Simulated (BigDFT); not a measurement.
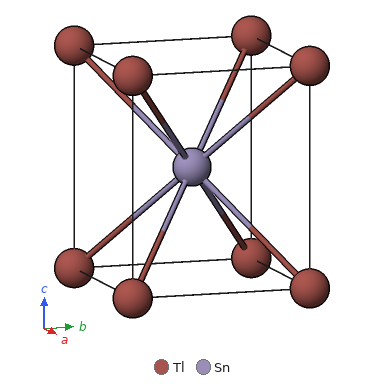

System: TlSn, space group P4/mmm (No. 123). The picture shows the conventional cell.

Input file:
```
dft:
  hgrids: [0.48816, 0.48816, 0.51698]
  rmult: [10.0, 8.0]
  ixc: PBE
  gnrm_cv: 3.e-05
  ncong: 1
  idsx: 6
  itermax: 4
  nrepmax: 1
kpt:
  method: mpgrid
  ngkpt: [3, 3, 3]
mix:
  iscf: 17
  itrpmax: 70
  rpnrm_cv: 1.e-09
  norbsempty: 5
  tel: 0.00183747
  occopt: 2
  alphamix: 0.5
  alphadiis: 1.0
ig_occupation:
  Sn: {5d: 0.0, 5p: 2.0, 5s: 2.0}
  Tl: {5d: 10.0, 6p: 1.0, 6s: 2.0}
posinp:
  units: angstroem
  cell: [3.614729865, 3.614729865, 4.375]
  positions:
  - {Tl: [0.0, 0.0, 0.0]}
  - {Sn: [1.807364933, 1.807364933, 2.1875]}
```

Command:
```bash
OMP_NUM_THREADS=1 bigdft
```

Method: DFT in wavelets with pseudopotentials, no spin polarisation; energies at scaled volumes of the given cell, shape and fractions fixed, counted from the fit's minimum, third-order Birch-Murnaghan fit (BigDFT 1.9.6). Level: PBE.

| setting | value |
| --- | --- |
| k mesh | 3×3×3 |
| occupations | Fermi–Dirac |
| smearing width | 0.05 eV |
| potentials | GTH PBE |
| program settings | supercell 1,0,0,0,1,0,0,0,1, grid points 14,14,16 |

What does the calculation give for the energy and pressure against volume? The volume takes the values 26.87, 27.44, 28.01, 28.58, 29.15, 29.73, 30.30 Å³/atom.

A third-order Birch–Murnaghan fit gives V0 = 29.16 Å³/atom, B0 = 40.5 GPa and B′ = 4.9. The energy is 26.92 meV/atom at volume 26.87 Å³/atom and 5.16 meV/atom at 30.30 Å³/atom; the lowest computed point is at volume 29.15 Å³/atom (0.01 meV/atom). The pressure falls from 4.06 GPa at volume 26.87 Å³/atom to −1.39 GPa at 30.30 Å³/atom, and changes sign near 29.17 Å³/atom.

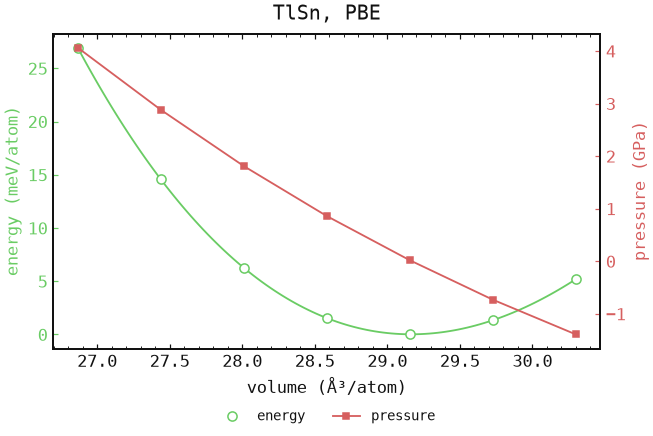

Caveats: coarse mesh; spin-orbit coupling left out, heavy elements; shape and atomic fractions are frozen while scaling, which makes layered, chain and framework solids too stiff.

The PBE equation of state behind this took 7.8 min (wall time) on one thread of Intel Xeon Platinum 8488C (Sapphire Rapids). The host was shared with other jobs, which can slow a run.
